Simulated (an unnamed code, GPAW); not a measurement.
# CuS (model structure) sheet: optical absorption, part 2 of 2

Aim: how much light one layer of CuS (model structure) absorbs, and at which energies. The cell was made here by substitution or stacking, whether or not such a phase is known. The cell is first relaxed with the unnamed code.

GPAW 26.7.0; DFT, LDA, plane-wave PAW (GPAW data sets), scalar-relativistic, RPA, optical limit.

So far: The structure; Relaxation.

## 3. Ground state

First the ground state: is it a metal or has it a gap?

This step: DFT, LDA, plane-wave PAW (GPAW data sets), scalar-relativistic, ground state (GPAW 26.7.0).

The cell differs from the one that the last finished run ended in (c 29.503 → 19.013 Å).

The input, gs.py:

```python
from ase import Atoms
from ase.dft.bandgap import bandgap
from gpaw import GPAW, PW, FermiDirac

atoms = Atoms(['Cu', 'Cu', 'S', 'S'],
              cell=[[3.719225750400, 0.000000000000, 0.000000000000],
                    [0.000000000000, 3.719225750400, 0.000000000000],
                    [0.000000000000, 0.000000000000, 19.012880890000]],
              scaled_positions=[[0.500000000000, 0.000000000000, 0.500000000000],
                                [1.000000000000, 0.500000000000, 0.500000000000],
                                [0.000000000000, 1.000000000000, 0.566399084000],
                                [0.500000000000, 0.500000000000, 0.433600916000]],
              pbc=[True, True, False])
atoms.calc = GPAW(mode=PW(450), xc='LDA', kpts={'size': (6, 6, 1), 'gamma': True},
                  occupations=FermiDirac(0.05), maxiter=150, txt='gs.txt')
print('energy (eV)', atoms.get_potential_energy())
print('Fermi level (eV)', atoms.calc.get_fermi_level())
print('valence electrons', atoms.calc.get_number_of_electrons())
print('gap (eV)', bandgap(atoms.calc, output=None)[0])
print('direct gap (eV)', bandgap(atoms.calc, direct=True, output=None)[0])
atoms.calc.write('gs.gpw')
```

On the command line:

```bash
$ OMP_NUM_THREADS=1 python gs.py
```

Numbers of over 12 decimals in the logs are rounded to 6 here.

What it wrote:

```text
__  _  _
 | _ |_)|_||  |
 |__||  | ||/\| - 26.7.0

Versions:
  Python: 3.12.14
  ASE:    3.29.0
  Numpy:  2.5.5
  Scipy:  1.18.1
  Libxc:  7.0.0

Input parameters:
  mode=PW(ecut=450.000000),
  kpts=MonkhorstPack(size=(6, 6, 1), gamma=True),
  maxiter=150,
  occupations=Occupations(name='fermi-dirac', width=0.05, fixmagmom=False),
  xc=XC(name='LDA')

Diagonalizing LCAO Hamiltonian
Converting LCAO to pw mode
   .--------.
  /|        |
 * |        |
 | |        |
 | |        |
 | |        |
 | |        |
 | |        |
 | |        |
 | |        |
 | |        |
 | |        |
 S |        |
 |Cu  Cu    |
 | |   S    |
 | |        |
 | |        |
 | |        |
 | |        |
 | |        |
 | |        |
 | |        |
 | |        |
 | .--------.
 |/        /
 *--------*

Atoms  # Å, Bohr magnetons
|   | symbol |        x |        y |         z |    initial magnetic moments |
| 0 |     Cu | 1.859613 | 0.000000 |  9.506440 | ( 0.0000,  0.0000,  0.0000) |
| 1 |     Cu | 3.719226 | 1.859613 |  9.506440 | ( 0.0000,  0.0000,  0.0000) |
| 2 |      S | 0.000000 | 3.719226 | 10.768878 | ( 0.0000,  0.0000,  0.0000) |
| 3 |      S | 1.859613 | 1.859613 |  8.244003 | ( 0.0000,  0.0000,  0.0000) |

Unit cell  # Å
| periodic |        x |        y |         z |   lengths |    angles |
|      yes | 3.719226 | 0.000000 |  0.000000 |  3.719226 | 90.000000 |
|      yes | 0.000000 | 3.719226 |  0.000000 |  3.719226 | 90.000000 |
|       no | 0.000000 | 0.000000 | 19.012881 | 19.012881 | 90.000000 |

Number of symmetries: 8
Symmetry operations  # r_c * U_cc + t_c -> r_c
|   | kind |            matrix            |
| 0 |  E   |  1, 0, 0,  0, 1, 0,  0, 0, 1 |
| 1 |  σ   |  1, 0, 0,  0,-1, 0,  0, 0, 1 |
| 2 |  σ   |  0, 1, 0,  1, 0, 0,  0, 0, 1 |
| 3 |  C4  |  0, 1, 0, -1, 0, 0,  0, 0, 1 |
| 4 |  C4  |  0,-1, 0,  1, 0, 0,  0, 0, 1 |
| 5 |  σ   |  0,-1, 0, -1, 0, 0,  0, 0, 1 |
| 6 |  σ   | -1, 0, 0,  0, 1, 0,  0, 0, 1 |
| 7 |  C2  | -1, 0, 0,  0,-1, 0,  0, 0, 1 |

BZ-sampling:
  Number of BZ points: 36
  Number of IBZ points: 10

  Monkhorst-Pack size: [6, 6, 1]
  Monkhorst-Pack shift: [0.083333, 0.083333, 0.0]

K-points  # in reciprocal-cell coordinates
|   |                                coordinates |     weight |
| 0 | (  0.00000000,   0.00000000,   0.00000000) | 0.02777778 |
| 1 | (  0.16666667,   0.00000000,   0.00000000) | 0.11111111 |
| 2 | (  0.16666667,   0.16666667,   0.00000000) | 0.11111111 |
| 3 | (  0.33333333,   0.00000000,   0.00000000) | 0.11111111 |
| 4 | (  0.33333333,   0.16666667,   0.00000000) | 0.22222222 |
| 5 | (  0.33333333,   0.33333333,   0.00000000) | 0.11111111 |
| 6 | (  0.50000000,   0.00000000,   0.00000000) | 0.05555556 |
| 7 | (  0.50000000,   0.16666667,   0.00000000) | 0.11111111 |
| 8 | (  0.50000000,   0.33333333,   0.00000000) | 0.11111111 |
| 9 | (  0.50000000,   0.50000000,   0.00000000) | 0.02777778 |

Plane wave coefficients: 5737
Cutoff: 450.000000 eV

Spin-components: 1 (collinear spins)
Bands:           25
Projectors:      22
Spin-degeneracy: 2
Datatype:        complex128

Parallelization:
  kpt:    1
  domain: 1
  band:   1

Density:
  Valence electrons: 34.0
  Components: 1
  Grid points: [20 20 96]
  Charge: 0.0  # |e|

Potential:
  Grid points: [20 20 96]

species:
  Cu:
    name:    Copper
    id:
    Z:       29.0
    valence: 11
    core:    18
    charge:  0.0  # [|e|]
    compensation charges:
      type: gauss
      rc: 0.33  # [Å]
      lmax: 2
    cutoffs:
      filter: 2.06  # [Å]
      core: 2.43  # [Å]
    projectors
    | kind |    occ | energy [eV] | rcut [Å] |
    |   4s |  1.000 |      -4.857 |    1.164 |
    |   4p |  0.000 |      -0.783 |    1.164 |
    |   3d | 10.000 |      -5.324 |    1.058 |
    |    s |        |      22.354 |    1.164 |
    |    p |        |      26.429 |    1.164 |
    |    d |        |      21.887 |    1.058 |

    Using partial waves for Cu as LCAO basis

  S:
    name:    Sulfur
    id:
    Z:       16.0
    valence: 6
    core:    10
    charge:  0.0  # [|e|]
    compensation charges:
      type: gauss
      rc: 0.24  # [Å]
      lmax: 2
    cutoffs:
      filter: 1.77  # [Å]
      core: 1.66  # [Å]
    projectors
    | kind |    occ | energy [eV] | rcut [Å] |
    |   3s |  2.000 |     -17.278 |    0.974 |
    |   3p |  4.000 |      -7.106 |    0.979 |
    |    s |        |       9.933 |    0.974 |
    |    p |        |      20.105 |    0.979 |
    |    d |        |       0.000 |    0.900 |

    Using partial waves for S as LCAO basis

Reference energy: -111551.361982  # eV

eigensolver:
  PPCG
  Converge bands: occupied
  niter=2

density mixing:
  MSR1-Mixer
  Pratt-step length: 0.05
  Maximum mixing coefficient: 0.75
  Old densities: 10
  SVD Regularization: 0.005
  Good broyden scale: 1.0
  Trust region scale: 1.0
  Backstep threshold: 4.0
  History deletion threshold: 6.0
  Fourier metric: weight=20.0, sigma=0.015

occupation numbers:
  Fermi-Dirac:
    width: 0.0500  # eV

poisson solver:
  ecut: 3600.000000  # eV

xc functional:
  name: None

convergence criteria:
- Maximum [total energy] change in last 3 cyles: 0.0005 eV / valence electron
- Maximum integral of absolute [dens]ity change: 0.0001 electrons / valence electron
- Maximum integral of absolute [eigenst]ate change: 4e-08 eV^2 / valence electron
maximum number of iterations: 150

SCF iterations
|iter     |      energy | eigst |  dens |
|iter:   1||  -22.009651 | +0.66 |       |
|iter:   2||  -20.305700 | -0.67 | -0.91 |
|iter:   3||  -18.602069 | -0.61 | -1.04 |
|iter:   4||  -18.544460 | -1.94 | -1.60 |
|iter:   5||  -18.499232 | -2.53 | -1.72 |
|iter:   6||  -18.498558 | -2.77 | -2.13 |
|iter:   7||  -18.491548c| -3.08 | -2.35 |
|iter:   8||  -18.491487c| -4.72 | -3.19 |
|iter:   9||  -18.491484c| -5.81 | -3.66 |
|iter:  10||  -18.491488c| -6.58 | -4.05c|
|iter:  11||  -18.491488c| -7.70c| -4.73c|

Converged in 11 steps
Energy contributions relative to reference atoms: (reference = -111551.361982)

Energy contributions:
  Kinetic:          -7.211776
  Coulomb:           2.767429
  Zero:              0.250234
  External:          0.000000
  Xc:              -14.279459
  Entropy:          -0.035830
  Spinorbit:         0.000000
  ----------------------------
  Free energy:     -18.509403
  Extrapolated:    -18.491488

dipole moment: (-3.738441, 3.738440, 0.000015)  # |e|*Ang

Fermi level: -3.092
Eigenvalues  # (at kpt = [0.000, 0.000, 0.000])
| band index |      eig [eV] | occ [0-2] |
|          0 |       -17.076 |     2.000 |
|        ... |               |           |
|          7 |        -7.042 |     2.000 |
|          8 |        -7.042 |     2.000 |
|          9 |        -5.838 |     2.000 |
|         10 |        -5.601 |     2.000 |
|         11 |        -5.063 |     2.000 |
|         12 |        -5.039 |     2.000 |
|         13 |        -4.813 |     2.000 |
|         14 |        -4.813 |     2.000 |
|         15 |        -2.832 |     0.011 |
|         16 |        -2.316 |     0.000 |
|         17 |        -2.316 |     0.000 |
|         18 |         0.450 |     0.000 |
|         19 |         1.092 |     0.000 |
|         20 |         1.435 |     0.000 |
|         21 |         2.579 |     0.000 |
|         22 |         2.699 |     0.000 |
|        ... |               |           |
|         24 |         3.605 |     0.000 |

No gap
No difference between direct/indirect transitions
vacuum-level: 2.836  # V

--- standard output ---
energy (eV) -18.491488
Fermi level (eV) -3.091524
valence electrons 34.0
gap (eV) 0.0
direct gap (eV) 0.0
```

This step gave:

- energy: -18.49 eV
- Fermi energy: -3.092 eV
- electrons: 34

There are states at the Fermi level within the smearing, so the occupations stay smeared and the carriers get a Drude term.

## 4. Bands for the response

At the fixed density, many empty bands are solved on the mesh of the response, since the spectrum sums over them.

This step: DFT, LDA, plane-wave PAW (GPAW data sets), scalar-relativistic, bands at fixed density (GPAW 26.7.0).

The input, nscf.py:

```python
from ase.dft.bandgap import bandgap
from gpaw import GPAW, FermiDirac

calc = GPAW('gs.gpw').fixed_density(kpts={'size': (24, 24, 1), 'gamma': True}, nbands=68, convergence={'bands': 62},
                                    occupations=FermiDirac(0.05), txt='nscf.txt')
print('gap (eV)', bandgap(calc, output=None)[0])
print('direct gap (eV)', bandgap(calc, direct=True, output=None)[0])
print('top band over the Fermi level (eV)', min(calc.get_eigenvalues(kpt=k)[61] for k in range(len(calc.get_ibz_k_points()))) - calc.get_fermi_level())
calc.write('full.gpw', mode='all')
```

On the command line:

```bash
$ OMP_NUM_THREADS=1 python nscf.py
```

What it wrote:

```text
Diagonalizing LCAO Hamiltonian
Converting LCAO to pw mode
convergence criteria:
- Maximum integral of absolute [eigenst]ate change: 4e-08 eV^2 / valence electron
maximum number of iterations: 150

SCF iterations
|iter     |      energy | eigst |  dens |
|iter:   1||             | +3.46 |       |
|iter:   2||             | +2.20 |       |
|iter:   3||             | +1.34 |       |
|iter:   4||             | +0.31 |       |
|iter:   5||             | -0.42 |       |
|iter:   6||             | -1.07 |       |
|iter:   7||             | -1.61 |       |
|iter:   8||             | -2.16 |       |
|iter:   9||             | -2.66 |       |
|iter:  10||             | -3.21 |       |
|iter:  11||             | -3.64 |       |
|iter:  12||             | -4.11 |       |
|iter:  13||             | -4.49 |       |
|iter:  14||             | -4.89 |       |
|iter:  15||             | -5.23 |       |
|iter:  16||             | -5.60 |       |
|iter:  17||             | -6.01 |       |
|iter:  18||             | -6.40 |       |
|iter:  19||             | -6.72 |       |
|iter:  20||             | -7.14 |       |
|iter:  21||             | -7.42c|       |
SCF steps: 21
  __  _  _
 | _ |_)|_||  |
 |__||  | ||/\| - 26.7.0

Versions:
  Python: 3.12.14
  ASE:    3.29.0
  Numpy:  2.5.5
  Scipy:  1.18.1
  Libxc:  7.0.0

Input parameters:
  mode=PW(ecut=450.000000),
  convergence={'bands': 62},
  gpts=array([20, 20, 96]),
  kpts=MonkhorstPack(size=(24, 24, 1), gamma=True),
  maxiter=150,
  nbands=68,
  occupations=Occupations(name='fermi-dirac', width=0.05, fixmagmom=False),
  parallel={},
  xc=XC(name='LDA')

--- standard output ---
gap (eV) 0.0
direct gap (eV) 0.0
top band over the Fermi level (eV) 18.758750
```

## 5. Dielectric function, RPA

Transitions between filled and empty bands, summed over the zone, give the optical response, so mesh, band count and broadening shape it.

The induced potential is part of this response.

This step: DFT, LDA, plane-wave PAW (GPAW data sets), scalar-relativistic, RPA, optical limit (GPAW 26.7.0).

The input, df.py:

```python
from gpaw.response.df import DielectricFunction

df = DielectricFunction('full.gpw', frequencies={'type': 'nonlinear', 'domega0': 0.03, 'omega2': 8},
                        ecut=80,
                        eta=0.1,
                        nbands=62,
                        truncation='2D',
                        rate=0.05,
                        txt='df.txt')
for direction in ['x', 'z']:
    df.get_polarizability(xc='RPA', direction=direction, filename=f'df_{direction}.csv')
```

On the command line:

```bash
$ OMP_NUM_THREADS=1 python df.py
```

What it wrote:

```text
Using integrator: PointIntegrator
NonLinearFrequencyDescriptor(from 0.000 to 34.796 eV, 415 points)
Nonperiodic BCs:  [False False  True]
Using integrator: PointIntegrator
NonLinearFrequencyDescriptor(from 0.000 to 34.796 eV, 415 points)
Nonperiodic BCs:  [False False  True]
Using integrator: PointIntegrator

Calculating chi0 body with:
    Ground state adapter containing:
    Number of spins: 1
    Number of kpoints: 576
    Number of irreducible kpoints: 91
    Number of completely occupied states: 14
    Number of partially occupied states: 18

    Linear response parametrization:
    q_c: [0.0, 0.0, 0.0]
    Number of frequency points: 415
    Planewave cutoff: 80.0
    Number of bands: 62
    Number of planewaves: 415
    Broadening (eta): 0.1

Integrating chi0 body.

Symmetries of q_c:
    Direct symmetries (Uq -> q): 8
    Indirect symmetries (TUq -> q): 8
In total 16 allowed symmetries.

91 groups of equivalent kpoints. 84.201389% reduction.

Integral kind: spectral function

Calculating chi0 optical extensions with:
    Ground state adapter containing:
    Number of spins: 1
    Number of kpoints: 576
    Number of irreducible kpoints: 91
    Number of completely occupied states: 14
    Number of partially occupied states: 18

    Linear response parametrization:
    Number of frequency points: 415
    Planewave cutoff: 80.0
    Number of bands: 62
    Number of planewaves: 415
    Broadening (eta): 0.1
Integrating chi0 head and wings.

Symmetries of q_c:
    Direct symmetries (Uq -> q): 8
    Indirect symmetries (TUq -> q): 8
In total 16 allowed symmetries.

91 groups of equivalent kpoints. 84.201389% reduction.

Integral kind: spectral function wings

Calculating drude chi0 with:
    Number of frequency points:415
    Plasma frequency decay rate: 0.05 eV

    Ground state adapter containing:
    Number of spins: 1
    Number of kpoints: 576
    Number of irreducible kpoints: 91
    Number of completely occupied states: 14
    Number of partially occupied states: 18

Symmetries of q_c:
    Direct symmetries (Uq -> q): 8
    Indirect symmetries (TUq -> q): 8
In total 16 allowed symmetries.

91 groups of equivalent kpoints. 84.201389% reduction.

Integral kind: intraband
Plasma frequency:
[[2.56-0.j 0.  +0.j 0.  -0.j]
 [0.  +0.j 2.56-0.j 0.  +0.j]
 [0.  -0.j 0.  +0.j 0.01-0.j]]
```

This step gave:

* strongest absorbance peak: 6.720 eV
* peak absorbance: 12.25 %

Some rows of df_x.csv (energy; Re and Im without local fields; Re and Im with them):

```text
0.000000, 3972.322979, -0.000000, 3971.903135, -0.000000
0.460735, -44.318799, 14.207526, -44.524767, 14.129763
0.943989, -10.065105, 1.607411, -10.375235, 1.615479
1.451455, -2.824978, 0.501697, -3.163231, 0.490303
1.984998, 0.172501, 0.476782, -0.297272, 0.402664
2.546682, 0.839761, 1.749074, 0.617154, 1.356780
3.138794, -0.129277, 1.134122, -0.267978, 1.137760
3.763875, 1.007122, 0.309743, 0.714074, 0.297487
4.424758, 1.622902, 0.726496, 1.238755, 0.761182
5.124608, 2.147788, 1.647484, 1.585790, 1.436070
5.866977, 2.022857, 2.857947, 1.442485, 2.107945
6.655862, 0.143052, 4.061327, 0.646535, 3.219409
7.495775, -0.378742, 1.929677, -0.349217, 1.567974
8.391833, 0.371678, 2.161232, 0.344211, 1.587349
9.349861, -0.790611, 2.788973, -0.109163, 2.280496
10.376517, -1.506832, 1.282291, -1.243344, 1.327475
11.479449, -0.910909, 0.794897, -0.754242, 0.635248
12.667487, -0.845290, 0.632948, -0.647428, 0.558373
13.950874, -0.704925, 0.448770, -0.542851, 0.439451
15.341572, -0.626024, 0.357966, -0.482336, 0.421059
16.853625, -0.565932, 0.282158, -0.421573, 0.332560
18.503643, -0.484023, 0.213455, -0.349751, 0.286818
```

The absorbance of the free sheet, E ∥ x has structure finer than the step of the table below, so its rows give means over 1 eV, whole bins alone (the curve runs from 0.305 to 18.7 eV). Peaks (eV: height): 2.8: 3.22, 6.7: 12.2, 9.4: 12.1.

The absorbance of the free sheet, E ∥ x by photon energy; means over each step:

```
photon energy (eV)  absorbance of the free sheet, E ∥ x (%)
                 1                                     1.22
                 2                                    0.874
                 3                                     2.37
                 4                                     1.32
                 5                                     3.98
                 6                                     7.58
                 7                                     9.95
                 8                                     6.91
                 9                                     10.1
                10                                     10.6
                11                                     5.77
                12                                     4.92
                13                                     4.22
                14                                     3.76
                15                                     3.91
                16                                     3.49
                17                                     3.37
                18                                     2.94
```

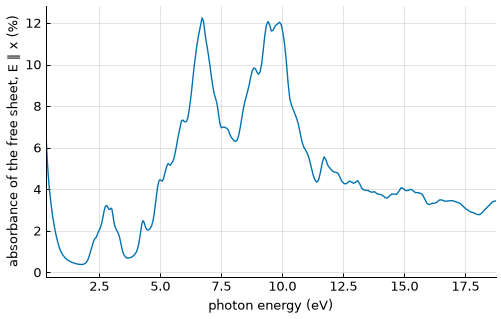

Absorbance of the free sheet, E ∥ x, plotted against photon energy.

The Im polarisability per area has structure finer than the step of the table below, so its rows give means over 2 eV, whole bins alone (the curve runs from 0.305 to 18.7 eV). Peaks (eV: height): E ∥ x 2.8: 1.88, 6.7: 3.28, 9.4: 2.30; E ∥ z 2.6: 0.150, 15.4: 0.407, 18.5: 0.516.

Table of Im polarisability per area by photon energy; means over each step:

```csv
photon energy (eV),E ∥ x (Å),E ∥ z (Å)
2,0.932,0.0357
4,0.757,0.00944
6,2.21,0.0582
8,1.70,0.108
10,1.72,0.111
12,0.659,0.170
14,0.455,0.247
16,0.367,0.363
```

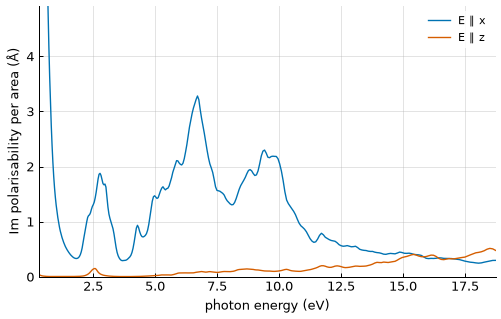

Im polarisability per area, plotted against photon energy. Below 1 eV the curve runs off the scale.

Re polarisability per area against photon energy:

```
photon energy (eV)  E ∥ x (Å)  E ∥ z (Å)
                 1      -9.03      0.330
                 2     -0.232      0.364
                 3     -0.144      0.280
                 4       1.15      0.330
                 5       1.58      0.364
                 6       1.31      0.382
                 7     -0.459      0.364
                 8    -0.0413      0.379
                 9    -1.0e-4      0.339
                10      -1.10      0.376
                11      -1.07      0.410
                12     -0.763      0.388
                13     -0.619      0.419
                14     -0.539      0.439
                15     -0.475      0.455
                16     -0.462      0.358
                17     -0.425      0.356
                18     -0.382      0.391
```

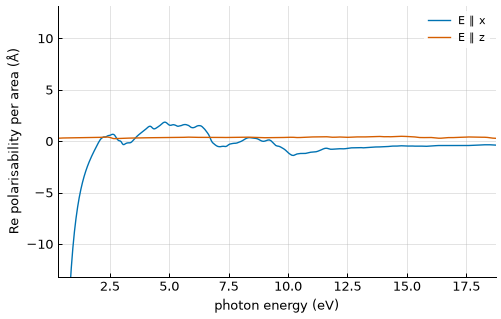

Re polarisability per area, plotted against photon energy. Below 1 eV the curve runs off the scale.

## 6. What came out

```yaml
strongest_absorbance_peak: 6.72 eV
peak_absorbance: 12.3 %
```

At this level (LDA, RPA) the CuS sheet is metallic or nearly so and absorbs 1.4 % of green light at normal incidence. In the base run the highest peak of the absorbance, the carriers’ rise at the lowest energies apart, is 12.3 % of normally incident light, at 6.72 eV (E ∥ x, up to 19 eV). The carriers' damping of 0.05 eV is typed, not computed; it shapes the response at the lowest energies. The run has no spin polarisation; magnetic order or correlation, untested here, could change the spectrum. The sum runs over mesh points, so small or evenly spaced maxima can still be ripples of the mesh. The curves end at 19 eV, about where the summed bands run out. GPAW gives the polarisability directly, with the Coulomb interaction cut off across the sheet. In this version of GPAW the matrix elements of the optical limit are incomplete, which can lower ε − 1 by up to a tenth where first-row anions or d states rule, and shift it by more in d metals. GPAW's carrier term has the form −ωp²/(ω + i·rate)², which damps like twice the rate and fails at low energy, so the curves leave the lowest energies out.

[Machine, clock and banner lines and Python warnings are left out of the logs.]

[Logs are printed without paths, hosts, clocks, repeated set-up lines and the standing remarks that a program may print on its own settings, such as how far it seeks lower states.]

[Hosts, paths, dates, database ids (printed as entryN), source tags and the programs' standing remarks are cut or masked in the printed files.]
